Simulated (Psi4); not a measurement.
# A workflow on NO2 (nitrogen dioxide)

Aim: a structure relaxation (U-wB97X-D/6-31G*), then vibrational wavenumbers, then the energy (UCCSD(T)/cc-pVTZ), then the vertical excitations (TD-wB97X-D/6-31G*) of NO2 (nitrogen dioxide). 

The results are computed with Psi4 1.11.

**Experimental background.**

From NIST CCCBDB, for the gas: dipole moment 0.32 D.

The runs below are set against these values where they give the same quantity.

### Step 1. The molecule

NO2 has 3 atoms, charge 0, and is taken as a doublet. As SMILES, `[O]N=O`. Geometry: relaxed at PBE0-D4/def2-TZVP. The run starts from this shape.

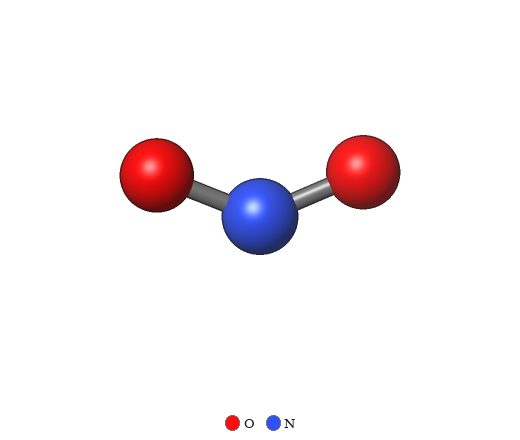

Viewed from a chosen angle; oxygen red, nitrogen blue.

### Step 2. A structure relaxation at U-wB97X-D/6-31G(d) (density fitting, Cartesian functions) (run 1)

calc.py

```python
import psi4

psi4.set_memory('1600 MB')
psi4.set_num_threads(1)
psi4.set_output_file('no2.out', False)

m = psi4.geometry("""
0 2
O      0.209760    -1.082190     0.000620
N     -0.265470    -0.009110    -0.145890
O      0.055690     1.091300     0.145270
""")

psi4.set_options({
    'reference': 'uks',
    'geom_maxiter': 60,
})

energy_value, wavefunction = psi4.optimize('wb97x-d/6-31G*', molecule=m, return_wfn=True)
print('E =', round(energy_value, 9))
print(m.to_string(dtype='xyz', units='Angstrom'))
for k, v in sorted(psi4.core.scalar_variables().items()):
    print(f'{k:45s} {v:18.10f}')
```

On the command line:

```bash
$ python calc.py
```

no2.out:

```text
[...]
  Running in cs symmetry.
[...]
  Nuclear repulsion =   65.620562169471711
[...]
  Multiplicity = 2
[...]
  Nalpha       = 12
  Nbeta        = 11
[...]
    Number of basis functions: 45
[...]
   @DF-UKS iter   1:  -204.91036000208473   -2.58773e-01   1.46133e-02 DIIS/ADIIS
[...]
   @DF-UKS iter  10:  -205.00332287811537   -1.81899e-12   6.16841e-09 DIIS
[...]
   @S^2 Observed:                7.537070422E-01
[...]
  @DF-UKS Final Energy:  -205.00332287811537
   => Energetics <=
    Nuclear Repulsion Energy =             64.9976243997970187
    One-Electron Energy =                -408.7266541902955623
    Two-Electron Energy =                 155.5427932177749426
    DFT Exchange-Correlation Energy =     -16.8170489693372183
    Empirical Dispersion Energy =          -0.0000373360545645
    VV10 Nonlocal Energy =                  0.0000000000000000
    Total Energy =                       -205.0033228781153696
  UHF NO Occupations:
  HONO-2 :    8 Ap 1.9994843
  HONO-1 :    9 Ap 1.9989219
[...]
 Multipole Moments:
 ------------------------------------------------------------------------------------
     Multipole            Electronic (a.u.)      Nuclear  (a.u.)        Total (a.u.)
 ------------------------------------------------------------------------------------
 L = 1.  Multiply by 2.5417464519 to convert [e a0] to [Debye]
 Dipole X            :         -0.1447957            0.0023141           -0.1424816
 Dipole Y            :         -0.0043737            0.0000699           -0.0043038
 Dipole Z            :          0.0000000            0.0000000            0.0000000
 Magnitude           :                                                    0.1425466
[...]
  -Total Gradient:
     Atom            X                  Y                   Z
    ------   -----------------  -----------------  -----------------
       1       -0.000011356738     0.000217873072     0.000000000000
       2        0.000058364187     0.000001097987     0.000000000000
       3        0.000002074105    -0.000217489362     0.000000000000
[...]
    Final optimized geometry and variables:
    Molecular point group: cs
    Full point group: Cs
    Geometry (in Angstrom), charge = 0, multiplicity = 2:
    O            0.175636604192    -1.094707362064     0.000000000000
    N           -0.325422194964    -0.009827314303     0.000000000000
    O            0.109260888990     1.103310884665     0.000000000000
[...]
```

Standard output:

```text
Optimizer: Optimization complete!
E = -205.003322878
3
0 2 NO2
O                     0.175636604192    -1.094707362064     0.000000000000
N                    -0.325422194964    -0.009827314303     0.000000000000
O                     0.109260888990     1.103310884665     0.000000000000

CURRENT ENERGY                                   -205.0033228781
CURRENT REFERENCE ENERGY                         -205.0033228781
DD SOLVATION ENERGY                                 0.0000000000
DFT FUNCTIONAL TOTAL ENERGY                      -205.0032855421
DFT TOTAL ENERGY                                 -205.0033228781
DFT VV10 ENERGY                                     0.0000000000
DFT XC ENERGY                                     -16.8170489693
DISPERSION CORRECTION ENERGY                       -0.0000373361
GRID ELECTRONS ALPHA                               11.9999993876
GRID ELECTRONS BETA                                10.9999994739
GRID ELECTRONS TOTAL                               22.9999988615
NUCLEAR REPULSION ENERGY                           64.9976243998
ONE-ELECTRON ENERGY                              -408.7266541903
OPTIMIZATION ITERATIONS                             3.0000000000
PCM POLARIZATION ENERGY                             0.0000000000
PE ENERGY                                           0.0000000000
SCF ITERATION ENERGY                             -205.0033228781
SCF ITERATIONS                                     10.0000000000
SCF TOTAL ENERGY                                 -205.0033228781
TWO-ELECTRON ENERGY                               155.5427932178
WB97X-D DISPERSION CORRECTION ENERGY               -0.0000373361
XC GRID RADIAL POINTS                              75.0000000000
XC GRID SPHERICAL POINTS                          302.0000000000
XC GRID TOTAL POINTS                            63385.0000000000
```

Wall time 8.4 s (1 thread of INTEL XEON PLATINUM 8581C at 2.10GHz (Emerald Rapids), shared host); peak memory 0.32 GiB.

The path in brief:

```csv
step,energy from the first frame kept (eV),largest force (eV/Å)
0,0.0000,1.1574
1,-0.0144,0.1747
2,-0.0147,0.0112
```

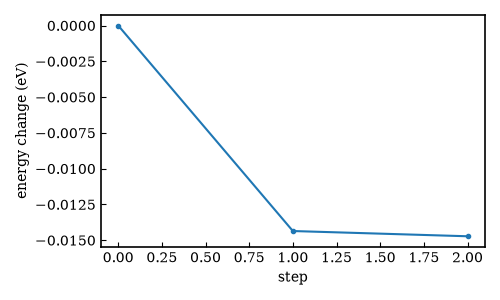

Energy along the run.

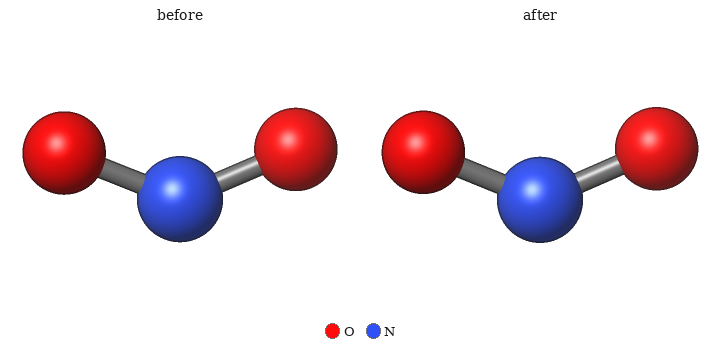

Before and after, at one scale.

After the run. Bond lengths: O1–N2 1.195 Å, N2–O3 1.195 Å. Angles: O1–N2–O3 133.9°.

### Step 3. Vibrational wavenumbers at U-wB97X-D/6-31G(d) (density fitting, Cartesian functions) (run 2)

input.dat

```
memory 1600 mb

molecule m {
  0 2
  O      0.213903    -1.089671     0.002095
  N     -0.273703    -0.009391    -0.150415
  O      0.058755     1.099027     0.147757
  units angstrom
}

set {
  basis                      6-31G*
  reference                  uks
  t                          400.0
  rotational_symmetry_number 2
}

e_tot, wfn = frequencies("wb97x-d", return_wfn=True)
```

On the command line:

```bash
$ psi4 -i input.dat -o output.dat -n 1
```

output.dat:

```text
[...]
  Running in cs symmetry.
[...]
  Nuclear repulsion =   64.997642198048339
[...]
  Multiplicity = 2
[...]
  Nalpha       = 12
  Nbeta        = 11
[...]
    Number of basis functions: 45
[...]
   @DF-UKS iter   1:  -204.90794976509869   -3.13880e-01   1.47838e-02 ADIIS/DIIS
[...]
  Running in c1 symmetry.
[...]
   @DF-UKS iter  13:  -205.00332287512654   -1.90425e-12   4.78503e-09 DIIS
[...]
   @S^2 Observed:                7.537070419E-01
[...]
  @DF-UKS Final Energy:  -205.00332287512654
   => Energetics <=
    Nuclear Repulsion Energy =             64.9976314170347251
    One-Electron Energy =                -408.7266678065203678
    Two-Electron Energy =                 155.5427999034679374
    DFT Exchange-Correlation Energy =     -16.8170490531080041
    Empirical Dispersion Energy =          -0.0000373360008182
    VV10 Nonlocal Energy =                  0.0000000000000000
    Total Energy =                       -205.0033228751265426
  UHF NO Occupations:
  HONO-2 :   10  A 1.9994843
  HONO-1 :   11  A 1.9989219
[...]
 Multipole Moments:
 ------------------------------------------------------------------------------------
     Multipole            Electronic (a.u.)      Nuclear  (a.u.)        Total (a.u.)
 ------------------------------------------------------------------------------------
 L = 1.  Multiply by 2.5417464519 to convert [e a0] to [Debye]
 Dipole X            :         -0.1447959            0.0023141           -0.1424818
 Dipole Y            :         -0.0043742            0.0000699           -0.0043043
 Dipole Z            :         -0.0002297            0.0000037           -0.0002261
 Magnitude           :                                                    0.1425470
[...]
  -Total Gradient:
     Atom            X                  Y                   Z
    ------   -----------------  -----------------  -----------------
       1       -0.000011370007     0.000218267241     0.000000037339
       2        0.000058212629     0.000000701674     0.000000092092
       3        0.000002238788    -0.000217487529    -0.000000051561
[...]
  ==> Harmonic Vibrational Analysis <==
[...]
  Freq [cm^-1]                 764.5108           1455.6794           1788.2364
[...]
  IR activ [km/mol]             8.6130              0.6854             373.2953
[...]
  Total E_0, Enthalpy at 0 [K]                                                         -204.99419101 [Eh]
[...]
  Total H, Enthalpy at  400.00 [K]                                                     -204.98883758 [Eh]
[...]
  Total G, Gibbs energy at  400.00 [K]                                                 -205.02708429 [Eh]
[...]
```

It took 29 s on 1 thread of INTEL XEON PLATINUM 8581C at 2.10GHz (Emerald Rapids), shared host; peak memory 0.31 GiB.

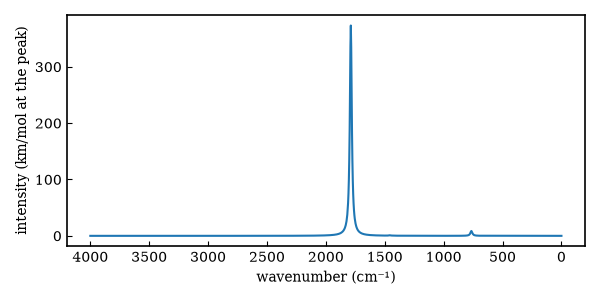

Harmonic infrared spectrum, unscaled, lines broadened by 10 cm⁻¹.

### Step 4. A single-point energy at UCCSD(T)/cc-pVTZ (run 3)

calc.py

```python
import psi4

psi4.set_memory('1600 MB')
psi4.set_num_threads(1)
psi4.core.set_output_file('run.log', False)

mol = psi4.geometry("""
0 2
O
N 1 1.194999
O 2 1.195 1 133.87908
symmetry c1
""")

psi4.set_options({
    'reference': 'uhf',
    'scf_type': 'pk',
    'freeze_core': 'true',
})

E = psi4.energy('ccsd(t)/cc-pVTZ')
print(f'total energy {E:.8f} hartree = {E * 27.211386:.5f} eV')
```

On the command line:

```bash
$ python calc.py
```

run.log:

```text
[...]
  Running in c1 symmetry.
[...]
  Nuclear repulsion =   64.997659316765436
[...]
  Multiplicity = 2
[...]
  Nalpha       = 12
  Nbeta        = 11
[...]
    Number of basis functions: 90
[...]
   @UHF iter   1:  -204.00285898669125   -5.25292e-01   5.95188e-03 ADIIS/DIIS
[...]
   @UHF iter  16:  -204.10965648661767   -1.41256e-11   8.05079e-09 DIIS
[...]
   @S^2 Observed:                7.705524213E-01
[...]
    Orbital Energies [Eh]
    ---------------------
    Alpha Occupied:
       1A    -20.685626     2A    -20.685577     3A    -15.878087
       4A     -1.677015     5A     -1.496427     6A     -0.970745
       7A     -0.833879     8A     -0.803566     9A     -0.763524
      10A     -0.595317    11A     -0.527672    12A     -0.504066
    Alpha Virtual:
      13A      0.077125    14A      0.375135    15A      0.427099
      16A      0.541521    17A      0.567652    18A      0.586872
      19A      0.667452    20A      0.734618    21A      0.781274
      22A      0.791492    23A      0.804992    24A      0.842590
      25A      0.846202    26A      1.122811    27A      1.123896
[...]
  @UHF Final Energy:  -204.10965648661767
   => Energetics <=
    Nuclear Repulsion Energy =             64.9976593167654357
    One-Electron Energy =                -408.3895061700740712
    Two-Electron Energy =                 139.2821903666909407
    Total Energy =                       -204.1096564866176664
  UHF NO Occupations:
  HONO-2 :   10  A 1.9968076
  HONO-1 :   11  A 1.9941411
  HONO-0 :   12  A 1.0000000
  LUNO+0 :   13  A 0.0058589
  LUNO+1 :   14  A 0.0031924
[...]
 Multipole Moments:
 ------------------------------------------------------------------------------------
     Multipole            Electronic (a.u.)      Nuclear  (a.u.)        Total (a.u.)
 ------------------------------------------------------------------------------------
 L = 1.  Multiply by 2.5417464519 to convert [e a0] to [Debye]
 Dipole X            :         -0.2535443            0.0021302           -0.2514142
 Dipole Y            :         -0.1079362            0.0009069           -0.1070293
 Dipole Z            :         -0.0000000            0.0000000           -0.0000000
 Magnitude           :                                                    0.2732478
[...]
      * MP2 total energy                      = -204.779447654076677
[...]
      * CCSD total energy                     = -204.764256893724479
[...]
      * CCSD(T) total energy                     = -204.800193889764273
```

On the terminal:

```text
total energy -204.80019389 hartree = -5572.89713 eV
```

Run time: 67 s. Hardware: 1 thread of INTEL XEON PLATINUM 8581C at 2.10GHz (Emerald Rapids), shared host; peak memory 0.82 GiB.

### Step 5. The vertical excitations at TD-wB97X-D/6-31G(d) (density fitting, Cartesian functions, save jk yes) (run 4)

job.py

```python
import psi4

psi4.set_memory('1600 MB')
psi4.set_num_threads(1)
psi4.set_output_file('run.log', False)

geom = psi4.geometry("""
0 2
O      0.213903    -1.089671     0.002095
N     -0.273703    -0.009391    -0.150415
O      0.058755     1.099027     0.147757
symmetry c1
""")

psi4.set_options(dict(basis='6-31G*', reference='uks', save_jk=True))

from psi4.driver.procrouting.response.scf_response import tdscf_excitations
e, wfn = psi4.energy("wb97x-d", return_wfn=True)
states = tdscf_excitations(wfn, states=6, tda=False)
for k, s in enumerate(states, 1):
    print(f"root {k}: {s['EXCITATION ENERGY'] * 27.211386:.4f} eV  f = {s['OSCILLATOR STRENGTH (LEN)']:.4f}  {s['SYMMETRY']}")
print('E =', round(e, 9))
```

On the command line:

```bash
$ python job.py
```

run.log:

```text
[...]
  Running in c1 symmetry.
[...]
  Nuclear repulsion =   64.997642198048339
[...]
  Multiplicity = 2
[...]
  Nalpha       = 12
  Nbeta        = 11
[...]
    Number of basis functions: 45
[...]
   @DF-UKS iter   1:  -204.90794976306208   -3.13880e-01   1.15360e-02 DIIS/ADIIS
[...]
   @DF-UKS iter  10:  -205.00332287643749   -1.26030e-09   3.82322e-07 DIIS
[...]
   @S^2 Observed:                7.537073902E-01
[...]
  @DF-UKS Final Energy:  -205.00332287643749
   => Energetics <=
    Nuclear Repulsion Energy =             64.9976421980483394
    One-Electron Energy =                -408.7266872621065090
    Two-Electron Energy =                 155.5428087606540828
    DFT Exchange-Correlation Energy =     -16.8170492370394093
    Empirical Dispersion Energy =          -0.0000373359940306
    VV10 Nonlocal Energy =                  0.0000000000000000
    Total Energy =                       -205.0033228764374940
  UHF NO Occupations:
  HONO-2 :   10  A 1.9994843
  HONO-1 :   11  A 1.9989219
[...]
 Multipole Moments:
 ------------------------------------------------------------------------------------
     Multipole            Electronic (a.u.)      Nuclear  (a.u.)        Total (a.u.)
 ------------------------------------------------------------------------------------
 L = 1.  Multiply by 2.5417464519 to convert [e a0] to [Debye]
 Dipole X            :         -0.1447979            0.0023141           -0.1424838
 Dipole Y            :         -0.0043746            0.0000699           -0.0043047
 Dipole Z            :          0.0000000           -0.0000000            0.0000000
 Magnitude           :                                                    0.1425488
[...]
**********                               WARNING                                **********
**********       The names of excited state variables changed between 1.5       **********
[...]
**********                               WARNING                                **********
**********  Length-gauge rotatory strengths are **NOT** gauge-origin invariant  **********
[...]
                                    Excitation Energy         Total Energy        Oscillator Strength             Rotatory Strength
[...]
Excited State    1 (1 A):   0.10733 au   424.51 nm f = 0.0006
[...]
Excited State    3 (1 A):   0.13556 au   336.11 nm f = 0.0000
[...]
Excited State    4 (1 A):   0.16654 au   273.58 nm f = 0.0006
[...]
Excited State    5 (1 A):   0.17741 au   256.82 nm f = 0.0000
[...]
Excited State    6 (1 A):   0.21384 au   213.07 nm f = 0.0000
[...]
```

The script printed:

```text
root 1: 2.9206 eV  f = 0.0006  A
root 2: 3.2485 eV  f = 0.0079  A
root 3: 3.6888 eV  f = 0.0000  A
root 4: 4.5319 eV  f = 0.0006  A
root 5: 4.8276 eV  f = 0.0000  A
root 6: 5.8189 eV  f = 0.0000  A
E = -205.003322876
```

It took 9 s on 1 thread of INTEL XEON PLATINUM 8581C at 2.10GHz (Emerald Rapids), shared host; peak memory 0.29 GiB.

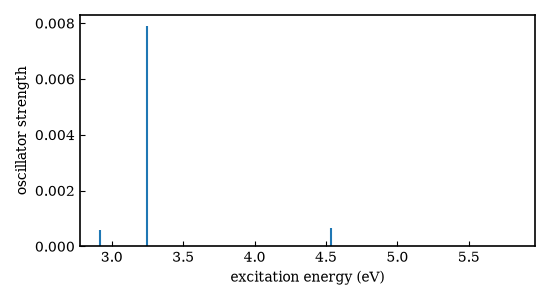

Vertical excitations as sticks.

The roots found:

```csv
excited state,energy (eV),strength,label
1,2.921,0.0006,A 1
2,3.248,0.0079,A 1
3,3.689,0.0000,A 1
4,4.532,0.0006,A 1
5,4.828,0.0000,A 1
6,5.819,0.0000,A 1
```

### Step 6. Summary of results

| quantity | value |
| --- | --- |
| run 1, U-wB97X-D/6-31G*: total energy at the end | -205.00332 Eh |
| run 1, U-wB97X-D/6-31G*: dipole moment | 0.36 D |
| run 1, U-wB97X-D/6-31G*: HOMO energy (highest over α and β) | -10.10 eV |
| run 1, U-wB97X-D/6-31G*: LUMO energy (lowest over α and β) | -1.76 eV |
| run 1, U-wB97X-D/6-31G*: dispersion energy | -0.10 kJ/mol |
| run 1, U-wB97X-D/6-31G*: ⟨S²⟩ | 0.754 |
| run 2, U-wB97X-D/6-31G*: lowest harmonic wavenumber | 765 cm⁻¹ |
| run 2, U-wB97X-D/6-31G*: highest harmonic wavenumber | 1788 cm⁻¹ |
| run 2, U-wB97X-D/6-31G*: zero-point energy | 24.0 kJ/mol |
| run 2, U-wB97X-D/6-31G*: ideal-gas entropy at 400 K (symmetry number 2 as used) | 60.0 cal/(mol K) |
| run 3, UCCSD(T)/cc-pVTZ: total energy | -204.80019 Eh |
| run 3, UCCSD(T)/cc-pVTZ: HOMO energy (Hartree–Fock orbitals) (highest over α and β) | -13.47 eV |
| run 3, UCCSD(T)/cc-pVTZ: LUMO energy (Hartree–Fock orbitals) (lowest over α and β) | 1.02 eV |
| run 3, UCCSD(T)/cc-pVTZ: correlation energy (3 core orbitals frozen) | -690.5 mEh |
| run 3, UCCSD(T)/cc-pVTZ: (T) correction | -35.94 mEh |
| run 3, UCCSD(T)/cc-pVTZ: ⟨S²⟩ of the reference determinant | 0.771 |
| run 3, UCCSD(T)/cc-pVTZ: T1 diagnostic | 0.034 |
| run 4, TD-wB97X-D/6-31G*: ground-state or mean-field energy | -205.00332 Eh |
| run 4, TD-wB97X-D/6-31G*: dipole moment (wB97X-D Kohn–Sham density) | 0.36 D |
| run 4, TD-wB97X-D/6-31G*: HOMO energy (wB97X-D Kohn–Sham orbitals) (highest over α and β) | -10.10 eV |
| run 4, TD-wB97X-D/6-31G*: LUMO energy (wB97X-D Kohn–Sham orbitals) (lowest over α and β) | -1.76 eV |
| run 4, TD-wB97X-D/6-31G*: dispersion energy | -0.10 kJ/mol |
| run 4, TD-wB97X-D/6-31G*: ⟨S²⟩ of the reference determinant | 0.754 |
| run 4, TD-wB97X-D/6-31G*: lowest excitation energy | 2.92 eV |

**Reading.** The optimisation (run 1, U-wB97X-D/6-31G*) took 3 steps and changed the energy by -0.015 eV. All 3 modes (run 2, U-wB97X-D/6-31G*) are real, so the shape is a minimum at this level. At U-wB97X-D/6-31G*: Experiment gives 0.32 D for the dipole moment (NIST CCCBDB), so the computed value is 0.04 D (13 %) too high. The triples (run 3, UCCSD(T)/cc-pVTZ) make up 5.2 % of the correlation energy.
